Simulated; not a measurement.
**HCl: geometry relaxation**

The run: geometry relaxation of HCl. Method and program: RKS PBE0-D4/def2-TZVP.

Figures and captions count atoms from 1; the log counts them from 0 in places.

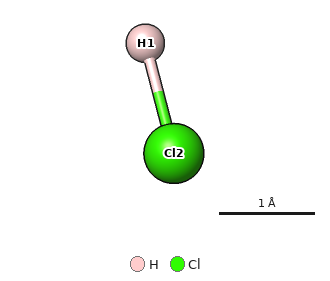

Figure 1. The input geometry (ball-and-stick view, seen at an oblique angle; atoms are numbered from 1 in the order of the input).

Input file
```yaml
crystal:
  periodic: [false, false, false]
  atoms:
    - {symbol: H, position_ang: [0.855083, 1.761236, -1.052118]}
    - {symbol: Cl, position_ang: [0.100951, 2.794975, -1.193015]}
basis:
  gaussian: {orbitals: def2-TZVP}
hamiltonian: {xc: pbe0, dispersion: d4}
relax: {f_tol: 0.005, max_steps: 200}
```

Machine: 4 threads of Arm Neoverse V1, 23 GiB of memory available, shared host.

Command:
```bash
dft run in.yaml --threads 4 --pin off --events-out ev --progress --plain --max-ram 9574MiB
```

Log
```
Functional definition: PBE0
  name "PBE0"
  cite "Adamo & Barone, J. Chem. Phys. 110, 6158 (1999) doi:10.1063/1.478522"
  cite "Perdew, Burke & Ernzerhof, Phys. Rev. Lett. 77, 3865 (1996) doi:10.1103/PhysRevLett.77.3865"
  parent pbe
  parameter a = 0.25
  parameter kappa = 0.804
  parameter beta = 0.06672455060314922
  exchange = (1 - a)*pbe_x(kappa = kappa, mu = beta*pi^2/3) + a*exact_x
  correlation = pbe_c(beta = beta)
312 factors; their error is unknown
mean field evaluation 1: about -12535.0582 eV, gradient 9.4e0 eV
mean field evaluation 2: about -12535.1381 eV, gradient 8.7e0 eV
mean field evaluation 4: about -12535.2767 eV, gradient 2.2e-1 eV
mean field evaluation 8: about -12535.3153 eV, gradient 5.8e-4 eV
mean field -12535.31531436 eV, -460.6643410609 hartree, gradient 4.2e-5 eV, S^2 0.000000; 0 other end points of the search recorded, 0 dependent functions left out
the calculation of the forces begins
reference -12535.31532975 eV, -460.6643416264 hartree; 9, 9 occupied and 34, 34 virtual orbitals, 312 factors
relax step   1: F+E_penalty+E_count = -12535.31989892 eV  Δ(F+E_penalty+E_count) = +0.000e0 eV  max|allowed force component| = 2.146e-1 eV/Å  Δτ_max = 0.0000 Å  (21 SCF iters, accepted)
these checks for a lower state are left out or cut short: starts, cluster_reference, orbital_swaps, neighbouring_geometries, increment
312 factors; their error is unknown
mean field evaluation 16: about -12535.3163 eV, gradient 9.5e-6 eV
mean field -12535.31626966 eV, -460.6643761674 hartree, gradient 9.8e-6 eV, S^2 0.000000; 0 other end points of the search recorded, 0 dependent functions left out
the calculation of the forces begins
reference -12535.31628502 eV, -460.6643767319 hartree; 9, 9 occupied and 34, 34 virtual orbitals, 312 factors
relax step   2: F+E_penalty+E_count = -12535.32085026 eV  Δ(F+E_penalty+E_count) = -9.513e-4 eV  max|allowed force component| = 8.759e-2 eV/Å  Δτ_max = 0.0025 Å  (25 SCF iters, accepted)
these checks for a lower state are left out or cut short: starts, cluster_reference, orbital_swaps, neighbouring_geometries, increment
312 factors; their error is unknown
mean field -12535.31645841 eV, -460.6643831038 hartree, gradient 1.0e-5 eV, S^2 0.000000; 0 other end points of the search recorded, 0 dependent functions left out
the calculation of the forces begins
reference -12535.31647375 eV, -460.6643836677 hartree; 9, 9 occupied and 34, 34 virtual orbitals, 312 factors
relax step   3: F+E_penalty+E_count = -12535.32103628 eV  Δ(F+E_penalty+E_count) = -1.860e-4 eV  max|allowed force component| = 1.219e-3 eV/Å  Δτ_max = 0.0017 Å  (25 SCF iters, accepted)
312 factors; their error is unknown
mean field evaluation 32: about -12535.1428 eV, gradient 8.7e0 eV
```

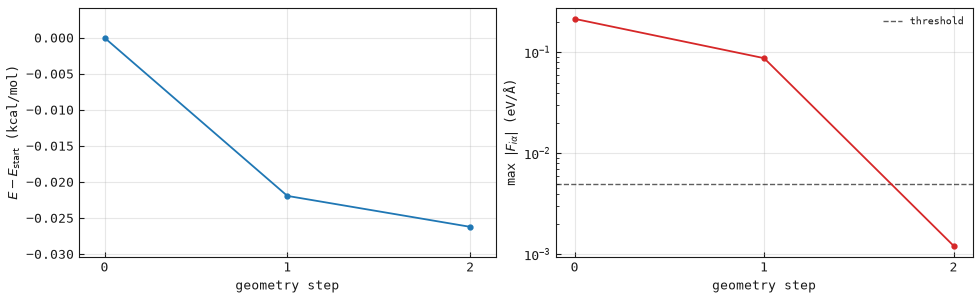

Figure 2. Progress of the relaxation, step by step (the first geometry is step 0 here and step 1 in the log). The largest moves after the best rigid fit, 0.004 Å, are those of H1 and Cl2. Largest moves by element: H 0.004 Å, Cl 0.004 Å. Distances before and after: H1–Cl2 1.287 → 1.279 Å. After 2 geometry steps the energy has fallen by 0.03 kcal/mol. Largest force component: 0.21 eV/Å at the start, 0.0012 eV/Å at the end. (Atoms are counted from 1 in the order of the input.)

```
mean field -12535.31645841 eV, -460.6643831038 hartree, gradient 1.0e-5 eV, S^2 0.000000; 1 other end points of the search recorded, 0 dependent functions left out
the calculation of the forces begins
reference -12535.31647375 eV, -460.6643836677 hartree; 9, 9 occupied and 34, 34 virtual orbitals, 312 factors
Total energy: -12535.32105162 eV, -460.6645519014 hartree
Atom 0 at     0.852595     1.764646    -1.052583 Å, force     0.000890    -0.001219     0.000166 eV/Å
Atom 1 at     0.103439     2.791565    -1.192550 Å, force    -0.000890     0.001219    -0.000166 eV/Å
Dipole moment:     0.153838    -0.210876     0.028742 e Å
```

Trajectory as extended XYZ (Å, eV, eV/Å), 3 frames, from step=1 to step=3
```
2
Properties=species:S:1:pos:R:3:forces:R:3 step=1 energy=-12535.31990
H     0.8551    1.7612   -1.0521   -0.1566   0.2146  -0.0292
Cl    0.1010    2.7950   -1.1930    0.1566  -0.2146   0.0292
2
Properties=species:S:1:pos:R:3:forces:R:3 step=2 energy=-12535.32085
H     0.8536    1.7633   -1.0524   -0.0639   0.0876  -0.0119
Cl    0.1024    2.7929   -1.1927    0.0639  -0.0876   0.0119
2
Properties=species:S:1:pos:R:3:forces:R:3 step=3 energy=-12535.32104
H     0.8526    1.7646   -1.0526    0.0009  -0.0012   0.0002
Cl    0.1034    2.7916   -1.1925   -0.0009   0.0012  -0.0002
```

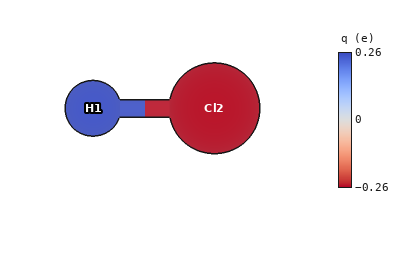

Figure 3. Mulliken charges, as the colour of each atom (ball-and-stick view, seen on its broad side; atoms are numbered from 1 in the order of the input). By element: H +0.25 and Cl −0.25 e.

Summary

```tsv
quantity	value
outcome	converged
total energy	−12535.3211 eV
mean-field energy	−12535.3165 eV
dispersion energy	−0.0046 eV
SCF solution under orbital rotations	stable
largest force (length of the vector) at the end	0.002 eV/Å
dipole moment	1.26 D
wall time	0.55 s (CPU time 1.4 s)
peak memory	0.46 GiB
```
